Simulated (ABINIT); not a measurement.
# PbI2 (P-3m1): G0W0 in ABINIT against the exchange cutoff

How does the gap of PbI2 (P-3m1) converge in the exchange cutoff?

Method: PBE and many-body steps on it, plane waves, in ABINIT 10.8.3.

### Step 1. Set-up

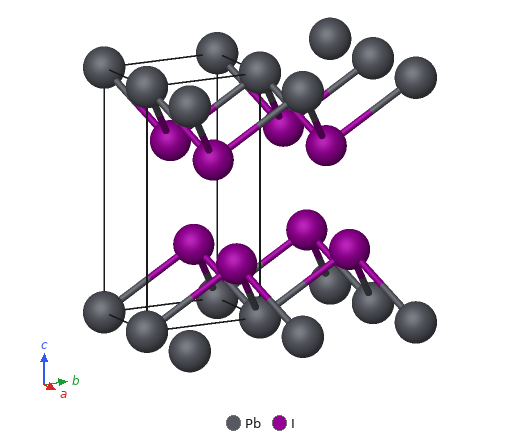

Start, viewed slightly off an axis; lead dark grey, iodine purple. 2×2×1 cells are drawn. Bonds to atoms that aren't drawn are left out. Some periodic images of atoms are drawn too.

The cell and positions come from the Crystallography Open Database and are kept as given unless a step says otherwise. Spin-orbit coupling is left out unless a step names it.

### Step 2. Screening, 3×3×2 mesh, 108 bands, screening to 130.6 eV

This step: ABINIT 10.8.3; RPA screening on PBE, plane waves, norm-conserving pseudopotentials.

The RPA dielectric matrix is built and inverted for each q.

run.abi

```
acell 3*1.0 Angstrom
rprim 
  4.554999999978 0.000000000005 0.000000000000
  -2.277499999993 3.944745714217 0.000000000000
  0.000000000000 0.000000000000 6.977000000000
ntypat 2
znucl 82 53
natom 3
typat 1 2 2
xred 
  0.000000000000 0.000000000000 0.000000000000
  0.333333333333 0.666666666667 0.265000000000
  0.666666666667 0.333333333333 0.735000000000
pp_dirpath "pseudos"
pseudos "Pb.upf, I.upf"
ecut 31
ngkpt 3 3 2
nshiftk 1
shiftk 0 0 0
kptopt 1
chksymbreak 0
istwfk *1
occopt 1
irdwfk 1
optdriver 3
nband 108
ecuteps 4.8
inclvkb 2
awtr 1
symchi 1
indata_prefix "in"
outdata_prefix "out"
tmpdata_prefix "tmp"
```

Launch:

```
> OMP_NUM_THREADS=1 mpirun -n 4 abinit run.abi > log
```

The log of the run:

```text
.Version 10.8.3 of ABINIT. v10.8.2 released Aug 2026.

 Symmetries : space group P-3 m 1 (#164); Bravais hP (primitive hexag.)
[... echo of the input left out ...]
== DATASET  1 ==================================================================
-   mpi_nproc: 4, omp_nthreads: 1 (-1 if OMP is not activated)

--- !DatasetInfo
iteration_state: {dtset: 1, }
dimensions: {natom: 3, nkpt: 6, mband: 108, nsppol: 1, nspinor: 1, nspden: 1, mpw: 7018, }
cutoff_energies: {ecut:  31.0, pawecutdg:  -1.0, }
electrons: {nelect:   2.80000000E+01, charge:   0.00000000E+00, occopt:   1.00000000E+00, tsmear:   1.00000000E-02, }

 SCREENING: Calculation of the susceptibility and dielectric matrices

 Based on a program developped by R.W. Godby, V. Olevano, G. Onida, and L. Reining.
 Incorporated in ABINIT by V. Olevano, G.-M. Rignanese, and M. Torrent.
.Using double precision arithmetic ; gwpc =  8

[... cell and pseudopotentials left out ...]
--------------------------------------------------------------------------------

 ==== K-mesh for the wavefunctions ====
 Number of points in the irreducible wedge :     6
[... list of points left out ...]
 Together with 12 symmetry operations and time-reversal symmetry
 yields    18 points in the full Brillouin Zone.

 ==== Q-mesh for the screening function ====
 Number of points in the irreducible wedge :     6
[... list of points left out ...]
 Together with 12 symmetry operations and time-reversal symmetry
 yields    18 points in the full Brillouin Zone.

 setmesh: FFT mesh size selected  =    25x   25x   45
          total number of points  =        28125

 vcoul_init : cutoff-mode = AUXILIARY_FUNCTION
 q-points for optical limit:   1
     1)      0.000010    0.000020    0.000030

- screening: taking advantage of time-reversal symmetry
- Maximum band index for partially occupied states nbvw = 14
- Remaining bands to be divided among processors   nbcw = 94
- Number of bands treated by each node ~23

 Number of electrons calculated from density =   28.0000; Expected =   28.0000
 average of density, n =  0.033097
 r_s =    1.9322
 omega_plasma =   17.5488 [eV]

 calculating chi0 at frequencies [eV] :
  1    0.000000E+00    0.000000E+00
  2    0.000000E+00    1.754883E+01

--------------------------------------------------------------------------------
  q-point number  1        q = ( 0.000000, 0.000000, 0.000000) [r.l.u.]
--------------------------------------------------------------------------------
[... chi0 elements left out ...]
 For q-point:  0.000010 0.000020 0.000030
  dielectric constant =   6.1300
  dielectric constant without local fields =   7.6654

  Average fulfillment of the sum rule on Im[epsilon] for q-point    1 :     82.62  [%]
[... wings left out ...]
  q-point number  2        q = ( 0.333333, 0.000000, 0.000000) [r.l.u.]
--------------------------------------------------------------------------------
[... chi0 elements left out ...]
  Average fulfillment of the sum rule on Im[epsilon] for q-point    2 :     91.82  [%]

 [... 4 further q-points ...]
```

Wall time 29 s (4 MPI ranks of Arm Neoverse V1, shared host); peak memory 0.88 GiB; 1.9 min of CPU time.

This step gave:

```
ε∞ with local fields, on this mesh, along the program's q direction : 6.13
the same without local fields                                       : 7.665
plasma frequency                                                    : 17.55 eV
plane waves in the screening matrix                                 : 439
```

Local fields lower ε∞ by 20 %. On a Γ-centred mesh this coarse the value itself is usually too large, while a short band sum pulls it down.

### Step 3. 3.1 Ha

This step: G0W0 on PBE, plane waves, norm-conserving pseudopotentials.

Edit run.abi of step 2 so:

```diff
@@ -24,8 +24,17 @@
 irdwfk 1
-optdriver 3
+optdriver 4
 nband 108
+gwcalctyp 0
+ecutsigx 3.1
+symsigma 1
+nkptgw 2
+kptgw 
+  0.0000000000 0.0000000000 0.5000000000
+  0.0000000000 0.0000000000 0.0000000000
+bdgw 
+  12 17
+  12 17
 ecuteps 4.8
-inclvkb 2
-awtr 1
-symchi 1
+irdscr 1
+ppmodel 1
 indata_prefix "in"
```

The log of the run:

```text
.Version 10.8.3 of ABINIT. v10.8.2 released Aug 2026.

 Symmetries : space group P-3 m 1 (#164); Bravais hP (primitive hexag.)
[... echo of the input left out ...]
== DATASET  1 ==================================================================
-   mpi_nproc: 4, omp_nthreads: 1 (-1 if OMP is not activated)

--- !DatasetInfo
iteration_state: {dtset: 1, }
dimensions: {natom: 3, nkpt: 6, mband: 108, nsppol: 1, nspinor: 1, nspden: 1, mpw: 7018, }
cutoff_energies: {ecut:  31.0, pawecutdg:  -1.0, }
electrons: {nelect:   2.80000000E+01, charge:   0.00000000E+00, occopt:   1.00000000E+00, tsmear:   1.00000000E-02, }

 SIGMA: Calculation of the GW corrections

 Based on a program developped by R.W. Godby, V. Olevano, G. Onida, and L. Reining.
 Incorporated in ABINIT by V. Olevano, G.-M. Rignanese, and M. Torrent.
.Using double precision arithmetic ; gwpc =  8

[... cell and pseudopotentials left out ...]
--------------------------------------------------------------------------------

 ==== K-mesh for the wavefunctions ====
 Number of points in the irreducible wedge :     6
[... list of points left out ...]
 Together with 12 symmetry operations and time-reversal symmetry
 yields    18 points in the full Brillouin Zone.

 ==== Q-mesh for screening function ====
 Number of points in the irreducible wedge :     6
[... list of points left out ...]
 Together with 12 symmetry operations and time-reversal symmetry
 yields    18 points in the full Brillouin Zone.

 vcoul_init : cutoff-mode = AUXILIARY_FUNCTION
 q-points for optical limit:   1
     1)      0.000010    0.000020    0.000030
 setmesh: FFT mesh size selected  =    25x   25x   45
          total number of points  =        28125

 Number of electrons calculated from density =   28.0000; Expected =   28.0000
 average of density, n =  0.033097
 r_s =    1.9322
 omega_plasma =   17.5488 [eV]

 === KS Band Gaps ===
  >>>> For spin  1
   Minimum direct gap =   2.2206 [eV], located at k-point      :   0.0000  0.0000  0.5000
   Fundamental gap    =   2.2206 [eV], Top of valence bands at :   0.0000  0.0000  0.5000
                                       Bottom of conduction at :   0.0000  0.0000  0.5000
 SIGMA fundamental parameters:
 PLASMON POLE MODEL  1
 number of plane-waves for SigmaX                  221
 number of plane-waves for SigmaC and W            221
 number of plane-waves for wavefunctions          6957
 number of bands                                   108
 number of independent spin polarizations            1
 number of spinorial components                      1
 number of k-points in IBZ                           6
 number of q-points in IBZ                           6
 number of symmetry operations                      12
 number of k-points in BZ                           18
 number of q-points in BZ                           18
 number of frequencies for dSigma/dE                 9
 frequency step for dSigma/dE [eV]                0.25
 number of omega for Sigma on real axis              0
 max omega for Sigma on real axis  [eV]           0.00
 zcut for avoiding poles [eV]                     0.10

 EPSILON^-1 parameters (SCR file):
 dimension of the eps^-1 matrix on file            439
 dimension of the eps^-1 matrix used               221
 number of plane-waves for wavefunctions          6957
 number of bands                                   108
 number of q-points in IBZ                           6
 number of frequencies                               2
 number of real frequencies                          1
 number of imag frequencies                          1

 matrix elements of self-energy operator (all in [eV])

 Perturbative Calculation

--- !SelfEnergy_ee
iteration_state: {dtset: 1, }
kpoint     : [   0.000,    0.000,    0.500, ]
spin       : 1
KS_gap     :    2.221
QP_gap     :    2.686
Delta_QP_KS:    0.465
data: !SigmaeeData |
     Band     E0 <VxcDFT>   SigX SigC(E0)      Z dSigC/dE  Sig(E)    E-E0       E
       12   0.543 -11.450 -13.908   2.111   0.780  -0.282 -11.721  -0.271   0.273
       13   0.543 -11.450 -13.908   2.111   0.780  -0.282 -11.721  -0.271   0.273
       14   1.299 -11.859 -13.477   1.522   0.789  -0.268 -11.935  -0.076   1.223
       15   3.520  -8.922  -5.621  -2.822   0.811  -0.233  -8.533   0.389   3.909
       16   4.474 -10.002  -6.715  -2.683   0.805  -0.243  -9.516   0.486   4.959
       17   4.474 -10.002  -6.715  -2.683   0.805  -0.243  -9.516   0.486   4.959

--- !SelfEnergy_ee
iteration_state: {dtset: 1, }
kpoint     : [   0.000,    0.000,    0.000, ]
spin       : 1
KS_gap     :    3.170
QP_gap     :    3.904
Delta_QP_KS:    0.734
data: !SigmaeeData |
     Band     E0 <VxcDFT>   SigX SigC(E0)      Z dSigC/dE  Sig(E)    E-E0       E
[...]
15   3.762  -9.089  -5.756  -2.809   0.808  -0.237  -8.666   0.423   4.186
       16   4.664 -10.191  -6.823  -2.719   0.803  -0.246  -9.671   0.520   5.184
       17   4.664 -10.191  -6.823  -2.719   0.803  -0.246  -9.671   0.520   5.184

== END DATASET(S) ==============================================================
================================================================================

 -outvars: echo values of variables after computation  --------
           etotal      0.0000000000E+00
            nband         108
             nkpt           6
          spgroup         164
 [... the other variables as echoed above ...]

 Calculation completed.
```

Elapsed: 7.9 s, on 4 MPI ranks; peak memory 0.74 GiB.

Numbers from this step:

| Quantity | Value |
| --- | --- |
| G0W0 gap on the points computed | 2.686 eV |
| starting gap on the mesh | 2.221 eV |
| k of the valence top | 0, 0, 0.5 |
| k of the conduction bottom | 0, 0, 0.5 |
| Z at the valence top | 0.789 |
| Z at the conduction bottom | 0.811 |
| least direct G0W0 gap on the computed points | 2.686 eV |

### Step 4. 6.2 Ha

Edit run.abi of step 3 so:

```diff
@@ -27,3 +27,3 @@
 gwcalctyp 0
-ecutsigx 3.1
+ecutsigx 6.2
 symsigma 1
```

The log of the run:

```text
.Version 10.8.3 of ABINIT. v10.8.2 released Aug 2026.

 Symmetries : space group P-3 m 1 (#164); Bravais hP (primitive hexag.)
[... echo of the input left out ...]
== DATASET  1 ==================================================================
-   mpi_nproc: 4, omp_nthreads: 1 (-1 if OMP is not activated)

--- !DatasetInfo
iteration_state: {dtset: 1, }
dimensions: {natom: 3, nkpt: 6, mband: 108, nsppol: 1, nspinor: 1, nspden: 1, mpw: 7018, }
cutoff_energies: {ecut:  31.0, pawecutdg:  -1.0, }
electrons: {nelect:   2.80000000E+01, charge:   0.00000000E+00, occopt:   1.00000000E+00, tsmear:   1.00000000E-02, }

 SIGMA: Calculation of the GW corrections

 Based on a program developped by R.W. Godby, V. Olevano, G. Onida, and L. Reining.
 Incorporated in ABINIT by V. Olevano, G.-M. Rignanese, and M. Torrent.
.Using double precision arithmetic ; gwpc =  8

[... cell and pseudopotentials left out ...]
--------------------------------------------------------------------------------

 ==== K-mesh for the wavefunctions ====
 Number of points in the irreducible wedge :     6
[... list of points left out ...]
 Together with 12 symmetry operations and time-reversal symmetry
 yields    18 points in the full Brillouin Zone.

 ==== Q-mesh for screening function ====
 Number of points in the irreducible wedge :     6
[... list of points left out ...]
 Together with 12 symmetry operations and time-reversal symmetry
 yields    18 points in the full Brillouin Zone.

 vcoul_init : cutoff-mode = AUXILIARY_FUNCTION
 q-points for optical limit:   1
     1)      0.000010    0.000020    0.000030
 setmesh: FFT mesh size selected  =    27x   27x   48
          total number of points  =        34992

 Number of electrons calculated from density =   28.0000; Expected =   28.0000
[...]
number of omega for Sigma on real axis              0
 max omega for Sigma on real axis  [eV]           0.00
 zcut for avoiding poles [eV]                     0.10

 EPSILON^-1 parameters (SCR file):
 dimension of the eps^-1 matrix on file            439
 dimension of the eps^-1 matrix used               439
 number of plane-waves for wavefunctions          6957
 number of bands                                   108
 number of q-points in IBZ                           6
 number of frequencies                               2
 number of real frequencies                          1
 number of imag frequencies                          1

 matrix elements of self-energy operator (all in [eV])

 Perturbative Calculation

--- !SelfEnergy_ee
iteration_state: {dtset: 1, }
kpoint     : [   0.000,    0.000,    0.500, ]
spin       : 1
KS_gap     :    2.221
QP_gap     :    2.792
Delta_QP_KS:    0.571
data: !SigmaeeData |
     Band     E0 <VxcDFT>   SigX SigC(E0)      Z dSigC/dE  Sig(E)    E-E0       E
       12   0.543 -11.450 -13.985   2.082   0.779  -0.284 -11.803  -0.353   0.190
       13   0.543 -11.450 -13.985   2.082   0.779  -0.284 -11.803  -0.353   0.190
       14   1.299 -11.859 -13.736   1.493   0.788  -0.270 -12.162  -0.303   0.996
[...]
--- !SelfEnergy_ee
iteration_state: {dtset: 1, }
kpoint     : [   0.000,    0.000,    0.000, ]
spin       : 1
KS_gap     :    3.170
QP_gap     :    3.873
Delta_QP_KS:    0.704
data: !SigmaeeData |
     Band     E0 <VxcDFT>   SigX SigC(E0)      Z dSigC/dE  Sig(E)    E-E0       E
[...]
16   4.664 -10.191  -7.029  -2.717   0.802  -0.247  -9.834   0.357   5.021
       17   4.664 -10.191  -7.029  -2.717   0.802  -0.247  -9.834   0.357   5.021

== END DATASET(S) ==============================================================
================================================================================

 -outvars: echo values of variables after computation  --------
           etotal      0.0000000000E+00
            nband         108
             nkpt           6
          spgroup         164
 [... the other variables as echoed above ...]

 Calculation completed.
```

Wall time 21 s (4 MPI ranks); peak memory 0.97 GiB; 82 s of CPU time.

This step gave:

- G0W0 gap on the points computed: 2.792 eV
- starting gap on the mesh: 2.221 eV
- k of the valence top: 0, 0, 0.5
- k of the conduction bottom: 0, 0, 0.5
- Z at the valence top: 0.788
- Z at the conduction bottom: 0.811
- least direct G0W0 gap on the computed points: 2.792 eV

### Step 5. 12.4 Ha

The self-energy is evaluated for the states that the input lists, and the levels follow from it, in one-shot runs by the linearised quasiparticle equation.

Edit run.abi of step 4 so:

```diff
@@ -27,3 +27,3 @@
 gwcalctyp 0
-ecutsigx 6.2
+ecutsigx 12.4
 symsigma 1
```

The log of the run:

```text
.Version 10.8.3 of ABINIT. v10.8.2 released Aug 2026.

 Symmetries : space group P-3 m 1 (#164); Bravais hP (primitive hexag.)
[... echo of the input left out ...]
== DATASET  1 ==================================================================
-   mpi_nproc: 4, omp_nthreads: 1 (-1 if OMP is not activated)

--- !DatasetInfo
iteration_state: {dtset: 1, }
dimensions: {natom: 3, nkpt: 6, mband: 108, nsppol: 1, nspinor: 1, nspden: 1, mpw: 7018, }
cutoff_energies: {ecut:  31.0, pawecutdg:  -1.0, }
[...]
Band     E0 <VxcDFT>   SigX SigC(E0)      Z dSigC/dE  Sig(E)    E-E0       E
[...]
16   4.664 -10.191  -7.064  -2.717   0.802  -0.247  -9.862   0.329   4.993
       17   4.664 -10.191  -7.064  -2.717   0.802  -0.247  -9.862   0.329   4.993

== END DATASET(S) ==============================================================
================================================================================

 -outvars: echo values of variables after computation  --------
           etotal      0.0000000000E+00
            nband         108
             nkpt           6
          spgroup         164
 [... the other variables as echoed above ...]

 Calculation completed.
```

Wall time 21 s (4 MPI ranks); peak memory 0.97 GiB; 83 s of CPU time.

Numbers from this step:

```
G0W0 gap on the points computed              : 2.795 eV
starting gap on the mesh                     : 2.221 eV
k of the valence top                         : 0, 0, 0.5
k of the conduction bottom                   : 0, 0, 0.5
least direct G0W0 gap on the computed points : 2.795 eV
```

The gap on the mesh goes from 2.22 eV to 2.79 eV, a correction of +0.57 eV.

[end of part 1 of 2]

[Paths, hosts, dates, memory and timing lines, banners, echoed tables and standing remarks are left out of the program output.]

[Logs are printed without paths, hosts, clocks, repeated set-up lines and the standing remarks that a program may print on its own settings, such as how far it seeks lower states.]

[Runs of the session that timed out or met a known fault of the program may be left out.]

[Hosts, paths, dates, database ids (printed as entryN), source tags and the programs' standing remarks are cut or masked in the printed files.]

[G0W0 gaps are taken among the corrected bands and points alone; a level outside them can change the order at an edge.]

[Where the unnamed code stands beside ABINIT at settings called matched, ABINIT's density can come from a denser mesh and the files from another edition; pairs whose starting gaps differed by over 0.03 eV were left out, so agreement reads better than it is.]
